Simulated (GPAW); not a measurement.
# Bands of Be₂C along high-symmetry lines

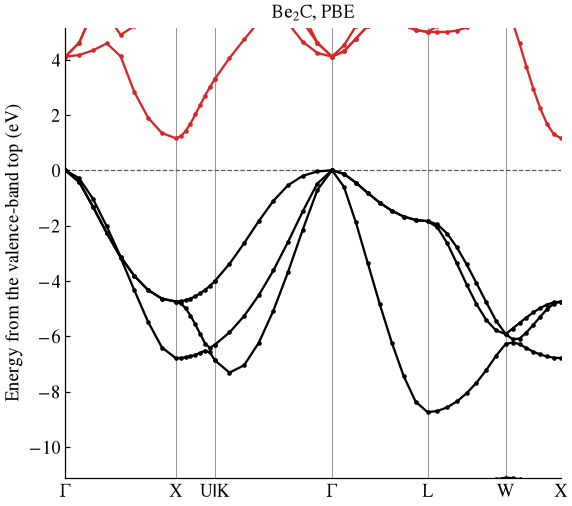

Be₂C in the cubic space group Fm3̄m, a = 4.330 Å. The plot shows bands computed with PBE in GPAW (a plane-wave cutoff of 600 eV). Dots are the computed points. Zero is the top of the valence band.

Along this path the valence-band top lies at Γ and the conduction-band bottom at X. The gap between them is 1.16 eV and indirect; the smallest vertical gap is 4.11 eV, at Γ. The top valence bands (3 of them) reach down to −8.7 eV. Gaps from PBE tend to fall short of measured ones, often by a third or more.

```
point  highest filled (eV)  lowest empty (eV)  difference (eV)
    Γ                 0.00               4.11             4.11
    X                −4.75               1.16             5.91
    U                −4.00               3.30             7.31
    K                −4.00               3.30             7.31
    L                −1.84               5.00             6.84
    W                −5.92               5.73            11.65
```

Some of these levels lie outside the frame of the plot.

Wall times in the study that this comes from, which may hold more runs than are used here (GPAW, PBE, Be2C, 3 atoms, cutoff 600 eV), all on 4 MPI ranks of Intel Xeon Platinum 8223CL at 3.00GHz (Skylake/Cascade Lake), shared host:

| run | k-mesh | wall time |
| --- | --- | --- |
| SCF | 10×10×10 | 6.9 s |
| bands | – | 6.3 s |

Each time is that of one step. Some steps read the files of earlier runs, which need not all be listed here.
